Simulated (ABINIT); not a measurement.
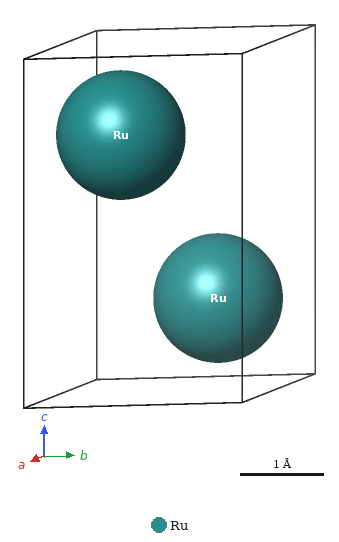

The structure (spheres-only view of the cell of the calculation, seen slightly off an axis).

Positron calculation, with input and output: Ru (part 1 of 2)

Ru (2 atoms in the cell), computed with Kohn-Sham DFT of a periodic cell, PBEsol, JTH PAW PBE v2.0, no spin polarisation (ABINIT 10.8.3).

The structure derives from an entry of the Crystallography Open Database.

### The input
```
ndtset 2

pp_dirpath "./"
pseudos "Ru.GGA_PBE-JTH.xml"

acell 2.7058 2.7058 4.2819 Angstrom
rprim
     1.0000000000     0.0000000000     0.0000000000
    -0.5000000000     0.8660254038     0.0000000000
     0.0000000000     0.0000000000     1.0000000000
ntypat 1
znucl 44
natom 2
typat 1 1
xred
            2/3            1/3            3/4
            1/3            2/3            1/4

ecut 10.0
pawecutdg 20.0

ixc -116133

nstep 80

iomode 3
prteig 0
prtebands 0
prtwf 0

kptopt1 1
ngkpt1 8 8 4
nshiftk1 1
shiftk1 0.0 0.0 0.0
nband1 20
occopt1 4
tsmear1 0.2 eV
tolvrs1 1.0e-10
prtden1 1

positron2 1
ixcpositron2 1
getden2 1
kptopt2 0
nkpt2 1
kpt2 0.0 0.0 0.0
nband2 1
occopt2 2
occ2 1.0
posocc2 1.0
toldfe2 1.0e-9
optforces2 0
optstress2 0
prtden2 0
```

Hardware: 1 thread of Arm Neoverse V2, 24 GiB of memory available, shared host.

Launched with:
```bash
abinit run.abi > log 2>&1
```

### Log
```
.Version 10.8.3 of ABINIT
 DATASET    1 : space group P6_3/m m c (#194); Bravais hP (primitive hexag.)
================================================================================
 Values of the parameters that define the memory need for DATASET  1.
     intxc =       0    ionmov =       0      iscf =      17    lmnmax =      18
     lnmax =       6     mgfft =      24  mpssoang =       3    mqgrid =    3001
     natom =       2  nloc_mem =       2    nspden =       1   nspinor =       1
    nsppol =       1      nsym =      24    n1xccc =       1    ntypat =       1
    occopt =       4   xclevel =       2
       mpw =         288          nfft =        6144          nkpt =          30
 PAW method is used; the additional fine FFT grid is defined by:
   mgfftf=        36    nfftf =     20736
================================================================================
================================================================================

 DATASET    2 : space group P6_3/m m c (#194); Bravais hP (primitive hexag.)
================================================================================
 Values of the parameters that define the memory need for DATASET  2.
     intxc =       0    ionmov =       0      iscf =      17    lmnmax =      18
     lnmax =       6     mgfft =      24  mpssoang =       3    mqgrid =    3001
     natom =       2  nloc_mem =       2    nspden =       1   nspinor =       1
    nsppol =       1      nsym =      24    n1xccc =       1    ntypat =       1
    occopt =       2   xclevel =       2
       mpw =         144          nfft =        6144          nkpt =           1
 PAW method is used; the additional fine FFT grid is defined by:
   mgfftf=        36    nfftf =     20736
================================================================================
================================================================================

--------------------------------------------------------------------------------
------------- Echo of variables that govern the present computation ------------
--------------------------------------------------------------------------------
 -outvars: echo values of preprocessed input variables --------
            acell      5.1132209515E+00  5.1132209515E+00  8.0916182985E+00 Bohr
              amu      1.01070000E+02
             ecut      1.00000000E+01 Hartree
           getden1          0
           getden2          1
              ixc     -116133
           jdtset        1    2
           kptopt1          1
           kptopt2          0
         kptrlatt        8    0    0      0    8    0      0    0    4
          kptrlen1     3.23664732E+01
          kptrlen2     3.00000000E+01
            natom           2
            nband1         20
            nband2          1
           ndtset           2
            ngfft          16      16      24
          ngfftdg          24      24      36
             nkpt1         30
             nkpt2          1
            nstep          80
             nsym          24
           ntypat           1
           occopt1          4
           occopt2          2
        optforces1          2
        optforces2          0
        optstress1          1
        optstress2          0
        pawecutdg      2.00000000E+01 Hartree
         positron1          0
         positron2          1
           prtden1          1
           prtden2          0
        prtebands           0
           prteig           0
            prtwf           0
            rprim      1.0000000000E+00  0.0000000000E+00  0.0000000000E+00
                      -5.0000000000E-01  8.6602540380E-01  0.0000000000E+00
                       0.0000000000E+00  0.0000000000E+00  1.0000000000E+00
           shiftk1     0.00000000E+00  0.00000000E+00  0.00000000E+00
           shiftk2     5.00000000E-01  5.00000000E-01  5.00000000E-01
          spgroup         194
           toldfe1     0.00000000E+00 Hartree
           toldfe2     1.00000000E-09 Hartree
           tolvrs1     1.00000000E-10
           tolvrs2     0.00000000E+00
           tsmear1     7.34986444E-03 Hartree
           tsmear2     1.00000000E-02 Hartree
            typat      1  1
           useylm           1
           xangst      1.3529000000E+00  7.8109717920E-01  3.2114250000E+00
                      -5.0067357667E-17  1.5621943584E+00  1.0704750000E+00
            xcart      2.5566104757E+00  1.4760597464E+00  6.0687137239E+00
                      -9.4613593839E-17  2.9521194928E+00  2.0229045746E+00
             xred      6.6666666667E-01  3.3333333333E-01  7.5000000000E-01
                       3.3333333333E-01  6.6666666667E-01  2.5000000000E-01
            znucl       44.00000

================================================================================

 chkinp: Checking input parameters for consistency, jdtset=   1.

 chkinp: Checking input parameters for consistency, jdtset=   2.

================================================================================
== DATASET  1 ==================================================================

--- !DatasetInfo
iteration_state: {dtset: 1, }
dimensions: {natom: 2, nkpt: 30, mband: 20, nsppol: 1, nspinor: 1, nspden: 1, mpw: 288, }
cutoff_energies: {ecut:  10.0, pawecutdg:  20.0, }
electrons: {nelect:   3.20000000E+01, charge:   0.00000000E+00, occopt:   4.00000000E+00, tsmear:   7.34986444E-03, }
meta: {optdriver: 0, ionmov: 0, optcell: 0, iscf: 17, paral_kgb: 0, }
...

 Real(R)+Recip(G) space primitive vectors, cartesian coordinates (Bohr,Bohr^-1):
 R(1)=  5.1132210  0.0000000  0.0000000  G(1)=  0.1955714  0.1129132  0.0000000
 R(2)= -2.5566105  4.4281792  0.0000000  G(2)=  0.0000000  0.2258265  0.0000000
 R(3)=  0.0000000  0.0000000  8.0916183  G(3)=  0.0000000  0.0000000  0.1235847
 Unit cell volume ucvol=  1.8321252E+02 bohr^3
 Angles (23,13,12)=  9.00000000E+01  9.00000000E+01  1.20000000E+02 degrees

 Coarse grid specifications (used for wave-functions):

 getcut: wavevector=  0.0000  0.0000  0.0000  ngfft=  16  16  24
         ecut(hartree)=     10.000   => boxcut(ratio)=   2.08358

 Fine grid specifications (used for densities):

 getcut: wavevector=  0.0000  0.0000  0.0000  ngfft=  24  24  36
         ecut(hartree)=     20.000   => boxcut(ratio)=   2.20997

 getcut : COMMENT -
  Note that boxcut > 2.2 ; recall that boxcut=Gcut(box)/Gcut(sphere) = 2
  is sufficient for exact treatment of convolution.
  Such a large boxcut is a waste : you could raise ecut
  e.g. ecut=   24.419906 Hartrees makes boxcut=2

--- Pseudopotential description ------------------------------------------------
- pspini: atom type   1  psp file is ./Ru.GGA_PBE-JTH.xml
 Pseudopotential format is: paw10
 basis_size (lnmax)=  6 (lmn_size= 18), orbitals=   0   0   1   1   2   2
 Spheres core radius: rc_sph= 2.21046734
 Shapefunction is SIN type: shapef(r)=[sin(pi*r/rshp)/(pi*r/rshp)]**2
 Radius for shape functions =  2.00219127
 Compensation charge density is not taken into account in XC energy/potential

   2.05817936E+03                                ecore*ucvol(ha*bohr**3)
--------------------------------------------------------------------------------

================================================================================

--- !BeginCycle
iteration_state: {dtset: 1, }
solver: {iscf: 17, nstep: 80, nline: 4, wfoptalg: 10, }
tolerances: {tolvrs: 1.00E-10, }
...

     iter   Etot(hartree)      deltaE(h)  residm     nres2
 ETOT  1  -189.75775738702    -1.898E+02 8.528E+00 4.493E+00
 ETOT  2  -191.35762726907    -1.600E+00 8.458E-02 8.298E-01
 ETOT  3  -191.35657090920     1.056E-03 4.651E-02 5.303E-01
 ETOT  4  -191.35316899227     3.402E-03 1.796E-03 2.498E-03
 ETOT  5  -191.35331898492    -1.500E-04 8.038E-04 1.600E-03
 ETOT  6  -191.35330582708     1.316E-05 8.078E-05 4.078E-05
 ETOT  7  -191.35330625490    -4.278E-07 6.291E-05 4.269E-07
 ETOT  8  -191.35330626533    -1.043E-08 5.888E-06 2.282E-07
 ETOT  9  -191.35330626368     1.649E-09 7.813E-06 4.140E-09
 ETOT 10  -191.35330626371    -2.163E-11 2.125E-06 1.550E-11

 At SCF step   10       nres2   =  1.55E-11 < tolvrs=  1.00E-10 =>converged.

 Cartesian components of stress tensor (hartree/bohr^3)
  sigma(1 1)=  8.96368177E-04  sigma(3 2)=  0.00000000E+00
  sigma(2 2)=  8.96368175E-04  sigma(3 1)=  0.00000000E+00
  sigma(3 3)=  9.54305195E-04  sigma(2 1)=  0.00000000E+00

--- !ResultsGS
iteration_state: {dtset: 1, }
comment   : Summary of ground state results
lattice_vectors:
- [  5.1132210,   0.0000000,   0.0000000, ]
- [ -2.5566105,   4.4281792,   0.0000000, ]
- [  0.0000000,   0.0000000,   8.0916183, ]
lattice_lengths: [   5.11322,    5.11322,    8.09162, ]
lattice_angles: [ 90.000,  90.000, 120.000, ] # degrees, (23, 13, 12)
lattice_volume:   1.8321252E+02
convergence: {deltae: -2.163E-11, res2:  1.550E-11, residm:  2.125E-06, diffor: null, }
etotal    :  -1.91353306E+02
entropy   :   0.00000000E+00
fermie    :   5.21946492E-01
cartesian_stress_tensor: # hartree/bohr^3
- [  8.96368177E-04,   0.00000000E+00,   0.00000000E+00, ]
- [  0.00000000E+00,   8.96368175E-04,   0.00000000E+00, ]
- [  0.00000000E+00,   0.00000000E+00,   9.54305195E-04, ]
pressure_GPa:  -2.6940E+01
xred      :
- [  6.6667E-01,   3.3333E-01,   7.5000E-01, Ru]
- [  3.3333E-01,   6.6667E-01,   2.5000E-01, Ru]
cartesian_forces: # hartree/bohr
- [  2.10641805E-28,  -6.75093885E-45,  -0.00000000E+00, ]
- [ -2.10641805E-28,   6.75093885E-45,  -0.00000000E+00, ]
force_length_stats: {min:   2.10641805E-28, max:   2.10641805E-28, mean:   2.10641805E-28, }
...

 Integrated electronic density in atomic spheres:
 ------------------------------------------------
 Atom  Sphere_radius  Integrated_density
    1        2.21047         13.70403963
    2        2.21047         13.70403963

================================================================================

 ----iterations are completed or convergence reached----

 Mean square residual over all n,k,spin=   45.858E-10; max=  21.254E-07
 reduced coordinates (array xred) for    2 atoms
       0.666666666667      0.333333333333      0.750000000000
       0.333333333333      0.666666666667      0.250000000000
 rms dE/dt=  6.9524E-28; max dE/dt=  1.0771E-27; dE/dt below (all hartree)
    1      -0.000000000000      0.000000000000      0.000000000000
    2       0.000000000000     -0.000000000000      0.000000000000

 cartesian coordinates (angstrom) at end:
    1      1.35290000000000     0.78109717920068     3.21142500000000
    2     -0.00000000000000     1.56219435840136     1.07047500000000

 cartesian forces (hartree/bohr) at end:
    1      0.00000000000000    -0.00000000000000    -0.00000000000000
    2     -0.00000000000000     0.00000000000000    -0.00000000000000
 frms,max,avg= 1.2161410E-28 2.1064180E-28   0.000E+00  0.000E+00  0.000E+00 h/b

 cartesian forces (eV/Angstrom) at end:
    1      0.00000000000000    -0.00000000000000    -0.00000000000000
    2     -0.00000000000000     0.00000000000000    -0.00000000000000
 frms,max,avg= 6.2536486E-27 1.0831637E-26   0.000E+00  0.000E+00  0.000E+00 e/A
 length scales=  5.113220951481  5.113220951481  8.091618298525 bohr
              =  2.705800000000  2.705800000000  4.281900000000 angstroms
 Fermi (or HOMO) energy (hartree) =   0.52195   Average Vxc (hartree)=  -0.49105
 Eigenvalues (hartree) for nkpt=  30  k points:
 kpt#   1, nband= 20, wtk=  0.00391, kpt=  0.0000  0.0000  0.0000 (reduced coord)
  -2.16230   -2.15473   -1.07904   -1.04340   -1.04340   -1.03705   -1.03705   -1.03682
   0.22760    0.29486    0.42852    0.42852    0.43464    0.45447    0.45447    0.47259
   0.47259    0.56764    0.56764    0.57331
      occupation numbers for kpt#   1
   2.00000    2.00000    2.00000    2.00000    2.00000    2.00000    2.00000    2.00000
   2.00000    2.00000    2.00000    2.00000    2.00000    2.00000    2.00000    2.00000
   2.00000    0.00000    0.00000    0.00000
 prteigrs : prtvol=0 or 1, do not print more k-points.
```
